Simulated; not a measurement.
Run report: GaAs, geometry relaxation (part 1 of 2)

The run: geometry relaxation of GaAs (slab, 8 atoms in the cell). Method and program: DFT PBE, scalar-relativistic, plane waves, PAW, PAW set soft_1, no spin polarisation.

The structure derives from a Materials Project entry. The input holds or restrains some coordinates. Forces given for the steps count only the free coordinates.

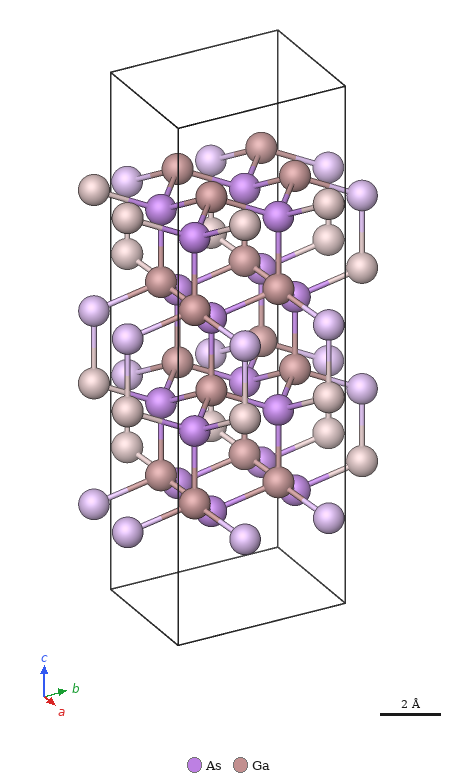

The starting structure (ball-and-stick view of the 2 × 2 repeat of the cell, with the vacuum cut short, seen slightly off an axis; neighbours outside the cell are drawn fainter). An atom can appear more than once, as a periodic image. Near neighbours in the periodic cell (some may lie outside the picture): As has 3 Ga at 2.48 Å; Ga has 4 As at 2.48 to 2.50 Å; As has 4 Ga at 2.48 to 2.50 Å; Ga has 3 As at 2.48 Å.

Results in brief:

| quantity | value |
| --- | --- |
| outcome | converged under the restraints of the input |
| electrons treated | 112 |
| free energy | −34557.4024 eV |
| work function, top face | 3.55 eV |
| work function, bottom face | 5.85 eV |
| Fermi energy | 1.811 eV |
| gap on the k-point mesh | none (metallic) |
| final volume | 352.91 Å³ |
| work function (upper face) | 3.55 eV |
| largest force (length of the vector) at the end, held atoms and coordinates included | 0.536 eV/Å |
| hardware | 4 threads of AMD EPYC (Zen 5), 16 GiB of memory available, shared host |
| wall time | 11 s (CPU time 42 s) |
| peak memory | 1 GiB |

Input file:
```yaml
crystal:
  lattice:
    - [4.0495347753, 0.0, 0.0]
    - [-2.0247673877, 3.506999989, 0.0]
    - [0.0, 0.0, 24.8498057655]
  atoms:
    - { symbol: As, position: [0.3333333333, 0.6666666667, 0.2816923426] }
    - { symbol: Ga, position: [0.6666666667, 0.3333333333, 0.3154805522] }
    - { symbol: As, position: [0.6666666667, 0.3333333333, 0.4159680444] }
    - { symbol: Ga, position: [0.3333333333, 0.6666666667, 0.4497562539] }
    - { symbol: As, position: [0.3333333333, 0.6666666667, 0.5502437461] }
    - { symbol: Ga, position: [0.6666666667, 0.3333333333, 0.5840319556] }
    - { symbol: As, position: [0.6666666667, 0.3333333333, 0.6845194478] }
    - { symbol: Ga, position: [0.3333333333, 0.6666666667, 0.7183076574] }
basis:
  ecutwfc: 420
kpoints:
  mp_grid: { grid: [9, 9, 1] }
hamiltonian:
  xc: pbe
  pseudopotentials: { kind: paw, paw: { folder: soft_1 } }
scf:
  occupations: { method: gaussian, width: 0.05 }
output:
  forces: true
  eigenvalues: true
relax:
  adjacent_minimum: "off"
  f_tol: 0.03
  max_steps: 50
  constraints: [{ sites: [0, 1, 2, 3] }]
efield:
  axis: 3
  dipole_correction: true
  ramp_width: 0.04
```

Launch command:
```bash
dft run input.yaml --threads 4 --pin off --max-ram 12288MiB --backend cpu --events-out ev --progress --plain --runs-dir out
```

What the program printed:
```
Engine: dft, x86_64-unknown-linux-gnu
Pseudopotentials: kind: paw
Pseudopotential: As, paw, valence charge 15, recommended cutoff 420 eV (normal), [file]
Pseudopotential: Ga, paw, valence charge 13, recommended cutoff 420 eV (normal), [file]
Functional definition: PBE
  parameter kappa = 0.804
  parameter beta = 0.06672455060314922
  exchange = pbe_x(kappa = kappa, mu = beta*pi^2/3)
  correlation = pbe_c(beta = beta)
Crystal: 8 atoms, lattice volume = 352.910 Å³
Basis set: ecut = 420 eV, 6875 PW (Γ), exchange–correlation on 60×60×360 points (8 copies of the dense FFT grid, shifted against one another)
Bands: 68, of which v1, the nominal top of the filled ones, is band 56 counted from 1 (55 counted from 0)
Symmetry: 6 space group operations
Space group: P3m1 (ITA 156), of the structure as read, at distance tolerance 7.1e-5 Å
k-points: 12 of 81 (time reversal used)
Non-local potential: As, projectors of the file, l = 0: 2, l = 1: 2, l = 2: 3, l = 3: 1
Non-local potential: Ga, projectors of the file, l = 0: 2, l = 1: 2, l = 2: 3, l = 3: 1
PAW form: soft (Blöchl's): semilocal exchange-correlation on the pseudo side does not see the compensation charge
PAW one-centre angular grid: As, 590 points (default); XC on 64 Gauss nodes
PAW one-centre angular grid: Ga, 590 points (default); XC on 64 Gauss nodes
Initial density: superposition of atomic densities (neutral atoms: chi_scale 0, normalization atom)
Initial wavefunctions: pseudopotential atomic-orbital guess
Functional: x = pbe(κ = 0.804, μ = 0.2195149727645171), c = pbe(β = 0.06672455060314922)
SCF iter   1: F=—  HF=-34558.681462 eV  |F-HF|=—  |Δ(HF+E_count)|=         —  Δρ=2.85e-2  dr2=1.57e1  ethr=3.10e-3  p=-0.000 e·Å  D=-4.09e-8 V/Å  ΔV_dip=0.00 eV  dr2_dipole=1.26e1  V_vac-E_F(+/−)=5.86/5.86 eV  ⟨swp⟩=6.6  Hψ=3153  notcnv=0  defer=4
efield: sawtooth ramp at fractional position 0.9800 (placed from the atoms, in the widest stretch of the axis that holds none; the zero of the levels goes with the place), width 0.0400; the density the first Hamiltonian is built on has a dipole p = -0.000 e·Å; the dipole correction subtracts the counter field D = -4.09e-8 V/Å, which shifts the + side's vacuum level by +0.00 eV against the − side's; the planar-averaged density in the ramp window peaks in size at 9.8e-7 e/Å³
preconditioner: auto → Resta (q_TF=auto, 2.253 Å⁻¹)  ε∞=2.5  [insulator: Δε(μ)=0.766 eV  Ē_g=13.800 eV  σ=0.050 eV  W_gap=1.00  n_scr=82 (ndim 8)  ℏωp=16.8 eV  f_vac=0.437  D(μ)=0.00/eV (n_scr^D=0)  ε∞_Penn≈2.5  vacuum switching on, ρ_ref=1.4e-2 e/Å³]
SCF iter   2: F=—  HF=-34635.433989 eV  |F-HF|=—  |Δ(HF+E_count)|=    7.68e1  Δρ=9.75e-2  dr2=2.74e3  ethr=3.10e-3  p=1.521 e·Å  D=7.80e-1 V/Å  ΔV_dip=-19.39 eV  dr2_dipole=2.87e3  V_vac-E_F(+/−)=-3.28/16.11 eV  ⟨swp⟩=14.3  Hψ=3979  notcnv=0  defer=70  recentre
preconditioner: auto → LDOS  [metal: Δε(μ)=0.044 eV  Ē_g=13.928 eV  σ=0.050 eV  W_gap=0.43  n_scr=82 (ndim 8)  ℏωp=16.8 eV  f_vac=0.440  D(μ)=2.42/eV (n_scr^D=8)  β→1.0]
SCF iter   3: F=—  HF=-34558.480132 eV  |F-HF|=—  |Δ(HF+E_count)|=    7.70e1  Δρ=2.65e-2  dr2=1.47e1  ethr=3.10e-3  p=0.008 e·Å  D=4.15e-3 V/Å  ΔV_dip=-0.10 eV  dr2_dipole=1.19e1  V_vac-E_F(+/−)=5.79/5.89 eV  ⟨swp⟩=6.0  Hψ=2660  notcnv=0  defer=69
SCF iter   4: F=—  HF=-34557.837532 eV  |F-HF|=—  |Δ(HF+E_count)|=   6.43e-1  Δρ=2.36e-2  dr2=7.39e0  ethr=3.10e-3  p=0.088 e·Å  D=4.52e-2 V/Å  ΔV_dip=-1.12 eV  dr2_dipole=5.45e0  V_vac-E_F(+/−)=5.33/6.45 eV  ⟨swp⟩=3.8  Hψ=1035  notcnv=0  defer=72
SCF iter   5: F=—  HF=-34558.908133 eV  |F-HF|=—  |Δ(HF+E_count)|=    1.07e0  Δρ=2.59e-2  dr2=5.80e1  ethr=3.10e-3  p=0.240 e·Å  D=1.23e-1 V/Å  ΔV_dip=-3.06 eV  dr2_dipole=5.06e1  V_vac-E_F(+/−)=3.75/6.82 eV  ⟨swp⟩=3.9  Hψ=1085  notcnv=0  defer=72  recentre
SCF iter   6: F=—  HF=-34558.304906 eV  |F-HF|=—  |Δ(HF+E_count)|=   6.03e-1  Δρ=2.48e-2  dr2=4.89e1  ethr=3.10e-3  p=0.203 e·Å  D=1.04e-1 V/Å  ΔV_dip=-2.58 eV  dr2_dipole=4.33e1  V_vac-E_F(+/−)=4.23/6.81 eV  ⟨swp⟩=3.6  Hψ=1207  notcnv=0  defer=56
SCF iter   7: F=—  HF=-34557.664411 eV  |F-HF|=—  |Δ(HF+E_count)|=   6.40e-1  Δρ=1.93e-2  dr2=2.94e1  ethr=3.10e-3  p=0.209 e·Å  D=1.07e-1 V/Å  ΔV_dip=-2.66 eV  dr2_dipole=2.78e1  V_vac-E_F(+/−)=3.95/6.60 eV  ⟨swp⟩=3.8  Hψ=913  notcnv=0  defer=56
SCF iter   8: F=—  HF=-34557.737049 eV  |F-HF|=—  |Δ(HF+E_count)|=   7.26e-2  Δρ=1.68e-2  dr2=3.25e1  ethr=3.10e-3  p=0.320 e·Å  D=1.64e-1 V/Å  ΔV_dip=-4.08 eV  dr2_dipole=3.35e1  V_vac-E_F(+/−)=2.20/6.25 eV  ⟨swp⟩=3.7  Hψ=1146  notcnv=0  defer=56
SCF iter   9: F=—  HF=-34557.565274 eV  |F-HF|=—  |Δ(HF+E_count)|=   1.72e-1  Δρ=8.46e-3  dr2=5.02e0  ethr=3.10e-3  p=0.311 e·Å  D=1.59e-1 V/Å  ΔV_dip=-3.96 eV  dr2_dipole=3.44e0  V_vac-E_F(+/−)=1.47/5.40 eV  ⟨swp⟩=4.8  Hψ=946  notcnv=0  defer=56
SCF iter  10: F=—  HF=-34557.738398 eV  |F-HF|=—  |Δ(HF+E_count)|=   1.73e-1  Δρ=1.57e-2  dr2=3.33e1  ethr=3.10e-3  p=0.322 e·Å  D=1.65e-1 V/Å  ΔV_dip=-4.10 eV  dr2_dipole=3.37e1  V_vac-E_F(+/−)=2.01/6.09 eV  ⟨swp⟩=3.2  Hψ=1131  notcnv=0  defer=64  recentre
SCF iter  11: F=—  HF=-34557.373378 eV  |F-HF|=—  |Δ(HF+E_count)|=   3.65e-1  Δρ=2.50e-3  dr2=2.73e-1  ethr=3.10e-3  p=0.240 e·Å  D=1.23e-1 V/Å  ΔV_dip=-3.06 eV  dr2_dipole=1.50e-1  V_vac-E_F(+/−)=2.76/5.80 eV  ⟨swp⟩=3.5  Hψ=830  notcnv=0  defer=64
SCF iter  12: F=—  HF=-34557.372932 eV  |F-HF|=—  |Δ(HF+E_count)|=   4.46e-4  Δρ=2.54e-3  dr2=7.27e-1  ethr=2.44e-4  p=0.207 e·Å  D=1.06e-1 V/Å  ΔV_dip=-2.64 eV  dr2_dipole=7.45e-1  V_vac-E_F(+/−)=3.26/5.89 eV  ⟨swp⟩=4.0  Hψ=1079  notcnv=0  defer=66
SCF iter  13: F=—  HF=-34557.365191 eV  |F-HF|=—  |Δ(HF+E_count)|=   7.74e-3  Δρ=7.92e-4  dr2=5.68e-2  ethr=2.44e-4  p=0.186 e·Å  D=9.55e-2 V/Å  ΔV_dip=-2.37 eV  dr2_dipole=4.26e-2  V_vac-E_F(+/−)=3.43/5.81 eV  ⟨swp⟩=2.3  Hψ=791  notcnv=0  defer=67
SCF iter  14: F=—  HF=-34557.364565 eV  |F-HF|=—  |Δ(HF+E_count)|=   6.25e-4  Δρ=2.97e-4  dr2=7.84e-3  ethr=5.07e-5  p=0.174 e·Å  D=8.94e-2 V/Å  ΔV_dip=-2.22 eV  dr2_dipole=5.81e-3  V_vac-E_F(+/−)=3.59/5.81 eV  ⟨swp⟩=2.3  Hψ=778  notcnv=0  defer=66
SCF iter  15: F=—  HF=-34557.364464 eV  |F-HF|=—  |Δ(HF+E_count)|=   1.01e-4  Δρ=1.11e-4  dr2=7.52e-4  ethr=7.00e-6  p=0.170 e·Å  D=8.73e-2 V/Å  ΔV_dip=-2.17 eV  dr2_dipole=5.12e-4  V_vac-E_F(+/−)=3.63/5.80 eV  ⟨swp⟩=2.0  Hψ=835  notcnv=0  defer=66
SCF iter  16: F=—  HF=-34557.364451 eV  |F-HF|=—  |Δ(HF+E_count)|=   1.37e-5  Δρ=6.18e-5  dr2=2.32e-4  ethr=6.71e-7  p=0.169 e·Å  D=8.68e-2 V/Å  ΔV_dip=-2.16 eV  dr2_dipole=2.36e-4  V_vac-E_F(+/−)=3.64/5.80 eV  ⟨swp⟩=1.9  Hψ=843  notcnv=0  defer=66
SCF iter  17: F=—  HF=-34557.364452 eV  |F-HF|=—  |Δ(HF+E_count)|=   1.13e-6  Δρ=2.31e-5  dr2=2.58e-5  ethr=2.07e-7  p=0.169 e·Å  D=8.66e-2 V/Å  ΔV_dip=-2.15 eV  dr2_dipole=2.63e-5  V_vac-E_F(+/−)=3.64/5.79 eV  ⟨swp⟩=1.4  Hψ=768  notcnv=0  defer=66
SCF iter  18: F=-34557.364450 eV  HF=-34557.364452 eV  |F-HF|=2.14e-6  |Δ(HF+E_count)|=   4.31e-7  Δρ=6.07e-6  dr2=1.27e-6  ethr=2.01e-8  p=0.169 e·Å  D=8.65e-2 V/Å  ΔV_dip=-2.15 eV  dr2_dipole=1.21e-6  V_vac-E_F(+/−)=3.64/5.79 eV  ⟨swp⟩=14.7  Hψ=4320  notcnv=0
SCF 1 converged in 18 iterations: F = -34557.364450 eV  dr2 = 1.27e-6
  greatest PAW one-centre occupation: 0.999 electrons in one spin orbital (limit 2), on the As atom at site 0 (counted from 0), in its partial waves of l = 2
relax step   1: F+E_penalty+E_count = -34557.36445017 eV  Δ(F+E_penalty+E_count) = +0.000e0 eV  max|allowed force component| = 6.603e-1 eV/Å  Δτ_max = 0.0000 Å  (18 SCF iters, dr2 threshold 2.25e-5 eV, accepted)
Initial density: handed on by an earlier stage of this run
Initial wavefunctions: those handed on with the density
iter 1 solved again at ethr=8.69e-4 eV; its pass at ethr=3.10e-3 eV (dr2=9.74e-1 eV) is discarded
SCF iter   1: F=—  HF=-34557.412111 eV  |F-HF|=—  |Δ(HF+E_count)|=         —  Δρ=3.02e-3  dr2=9.27e-1  ethr=8.69e-4  p=0.169 e·Å  D=8.65e-2 V/Å  ΔV_dip=-2.15 eV  dr2_dipole=8.38e-1  V_vac-E_F(+/−)=3.60/5.75 eV  ⟨swp⟩=1.1  Hψ=2193  notcnv=0  defer=74
efield: sawtooth ramp at fractional position 0.9800 (handed on by an earlier solve), width 0.0400; the density the first Hamiltonian is built on has a dipole p = 0.169 e·Å; the dipole correction subtracts the counter field D = 8.65e-2 V/Å, which shifts the + side's vacuum level by -2.15 eV against the − side's; the planar-averaged density in the ramp window peaks in size at 3.5e-6 e/Å³
preconditioner: auto → LDOS  [metal: Δε(μ)=0.058 eV  Ē_g=14.039 eV  σ=0.050 eV  W_gap=0.50  n_scr=82 (ndim 8)  ℏωp=16.8 eV  f_vac=0.451  D(μ)=2.51/eV (n_scr^D=8)  β→1.0]
SCF iter   2: F=—  HF=-34557.440073 eV  |F-HF|=—  |Δ(HF+E_count)|=   2.80e-2  Δρ=6.55e-3  dr2=5.16e0  ethr=8.28e-4  p=0.197 e·Å  D=1.01e-1 V/Å  ΔV_dip=-2.51 eV  dr2_dipole=4.86e0  V_vac-E_F(+/−)=3.39/5.89 eV  ⟨swp⟩=2.7  Hψ=788  notcnv=0  defer=74  recentre
SCF iter   3: F=—  HF=-34557.403036 eV  |F-HF|=—  |Δ(HF+E_count)|=   3.70e-2  Δρ=1.91e-3  dr2=3.81e-1  ethr=8.28e-4  p=0.173 e·Å  D=8.86e-2 V/Å  ΔV_dip=-2.20 eV  dr2_dipole=3.42e-1  V_vac-E_F(+/−)=3.58/5.78 eV  ⟨swp⟩=1.7  Hψ=939  notcnv=0  defer=74
SCF iter   4: F=—  HF=-34557.397752 eV  |F-HF|=—  |Δ(HF+E_count)|=   5.28e-3  Δρ=2.28e-4  dr2=3.83e-3  ethr=3.40e-4  p=0.179 e·Å  D=9.19e-2 V/Å  ΔV_dip=-2.28 eV  dr2_dipole=3.75e-3  V_vac-E_F(+/−)=3.54/5.83 eV  ⟨swp⟩=1.1  Hψ=762  notcnv=0  defer=74
SCF iter   5: F=—  HF=-34557.397719 eV  |F-HF|=—  |Δ(HF+E_count)|=   3.30e-5  Δρ=1.66e-4  dr2=2.44e-3  ethr=3.42e-6  p=0.179 e·Å  D=9.16e-2 V/Å  ΔV_dip=-2.28 eV  dr2_dipole=2.35e-3  V_vac-E_F(+/−)=3.55/5.83 eV  ⟨swp⟩=1.2  Hψ=787  notcnv=0  defer=74
SCF iter   6: F=—  HF=-34557.397684 eV  |F-HF|=—  |Δ(HF+E_count)|=   3.49e-5  Δρ=8.30e-5  dr2=5.28e-4  ethr=2.17e-6  p=0.178 e·Å  D=9.14e-2 V/Å  ΔV_dip=-2.27 eV  dr2_dipole=5.15e-4  V_vac-E_F(+/−)=3.55/5.83 eV  ⟨swp⟩=1.0  Hψ=742  notcnv=0  defer=74
SCF iter   7: F=—  HF=-34557.397675 eV  |F-HF|=—  |Δ(HF+E_count)|=   8.77e-6  Δρ=3.16e-5  dr2=6.07e-5  ethr=4.71e-7  p=0.178 e·Å  D=9.12e-2 V/Å  ΔV_dip=-2.27 eV  dr2_dipole=6.02e-5  V_vac-E_F(+/−)=3.56/5.83 eV  ⟨swp⟩=1.1  Hψ=743  notcnv=0  defer=74
SCF iter   8: F=-34557.397667 eV  HF=-34557.397673 eV  |F-HF|=6.01e-6  |Δ(HF+E_count)|=   1.71e-6  Δρ=1.19e-5  dr2=4.25e-6  ethr=2.43e-8  p=0.178 e·Å  D=9.11e-2 V/Å  ΔV_dip=-2.26 eV  dr2_dipole=1.97e-6  V_vac-E_F(+/−)=3.56/5.83 eV  ⟨swp⟩=11.2  Hψ=3566  notcnv=0
SCF 2 converged in 8 iterations: F = -34557.397667 eV  dr2 = 4.25e-6
relax step   2: F+E_penalty+E_count = -34557.39766723 eV  Δ(F+E_penalty+E_count) = -3.322e-2 eV  max|allowed force component| = 1.901e-1 eV/Å  Δτ_max = 0.0574 Å  (8 SCF iters, dr2 threshold 2.73e-5 eV, accepted)
iter 1 solved again at ethr=3.13e-5 eV; its pass at ethr=3.10e-3 eV (dr2=3.50e-2 eV) is discarded
```
